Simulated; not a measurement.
## FeSi2 (Linzhiite, P4/mmm): pressure against volume, fitted and tested on a withheld row

System: FeSi2 (Linzhiite, P4/mmm), 2 Si and 1 Fe in the cell. From the study “Phonons of FeSi2 (Linzhiite, P4/mmm) against volume”.

Method: DFT LDA, scalar-relativistic, plane waves, PAW; PAW set soft_1. Settings shared by all rows: cutoff 420 eV, 16×16×8 k-mesh. The runs are without spin polarisation, although Fe often carries a moment. The PAW files were made for PBE; the program adapts parts of them to the functional of the run, but their partial waves stay those of PBE, an approximation that was not tested in this session. Only the zone centre was solved, so an instability at another wavevector cannot show here.

Each row is one cell with its response, relaxed at fixed volume as far as symmetry leaves anything free; energies are extrapolated to zero smearing, and E0 is that at rest; shape and atoms are relaxed in each cell where symmetry leaves them free; all runs use 16×16×8 k points and Methfessel-Paxton smearing of 0.2 eV.

Results; the value marked ? is withheld:

| volume (Å³/atom) | pressure (GPa) |
| --- | --- |
| 10.746 | 27.07 |
| 10.985 | 20.41 |
| 11.224 | 14.44 |
| 11.463 | 9.09 |
| 11.702 | 4.30 |
| 11.821 | 2.09 |
| 11.94 | 0.00 |
| 12.179 | ? |
| 12.418 | -7.30 |
| 12.657 | -10.39 |

What pressure should the row at volume = 12.179 Å³/atom hold? Fit a suitable law to the other rows.

**Law.** The bulk modulus is B = −dP/d ln V, and it changes with volume, so the pressure is fitted as a parabola in u = ln(V/11.821). In symbols, P = c0 + c1 u + c2 u², with pressure in GPa.

**Fit.** Least squares on 9 rows gives c0 = 2.0563, c1 = -214.863 and c2 = 490.591.

| volume (Å³/atom) | u | computed | fit | computed − fit |
| --- | --- | --- | --- | --- |
| 10.746 | -0.095344 | 27.07 | 27.002 | 0.068 |
| 10.985 | -0.073347 | 20.41 | 20.455 | -0.045 |
| 11.224 | -0.051823 | 14.44 | 14.509 | -0.069 |
| 11.463 | -0.030753 | 9.09 | 9.128 | -0.038 |
| 11.702 | -0.010118 | 4.30 | 4.280 | 0.020 |
| 11.821 | 0 | 2.09 | 2.056 | 0.034 |
| 11.94 | 0.010016 | 0.00 | -0.047 | 0.047 |
| 12.418 | 0.049269 | -7.30 | -7.339 | 0.039 |
| 12.657 | 0.068333 | -10.39 | -10.335 | -0.055 |

At V = 11.821, where u = 0, the slope gives B = −dP/d ln V = 215 GPa. The fit crosses zero pressure at u = 0.00979, V = 11.94 Å³/atom.

**Prediction.** At volume = 12.179 Å³/atom, u = 0.029836, so the law predicts -3.918 GPa. The computed value is -3.85 GPa, 0.068 above the prediction. The row lies between fitted rows, so this is an interpolation. The miss is 1.4 times the rms residual of the fit, 0.048.

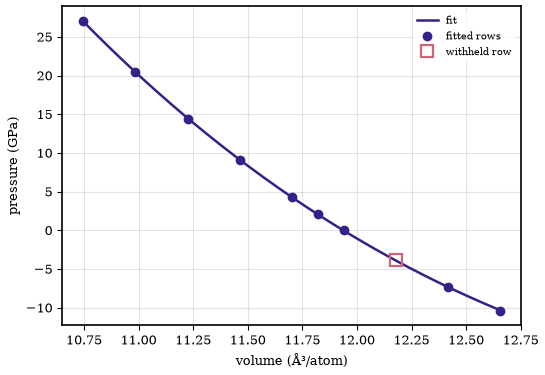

The rows, the fitted law and the withheld row.

Measured cost of this study's runs, whether or not they are used above (LDA, FeSi2, 3 atoms, k-mesh 16×16×8, cutoff 420 eV), all on 4 threads of AMD EPYC 7B13 (Zen 3), shared host:

| run | runs | wall time |
| --- | --- | --- |
| cell relaxation | 11 | 5.6 to 7.9 s each |
| DFPT phonons | 10 | 19 to 25 s each |

[Hosts, paths, dates, database ids (printed as entryN), source tags and the programs' standing remarks are cut or masked in the printed files.]
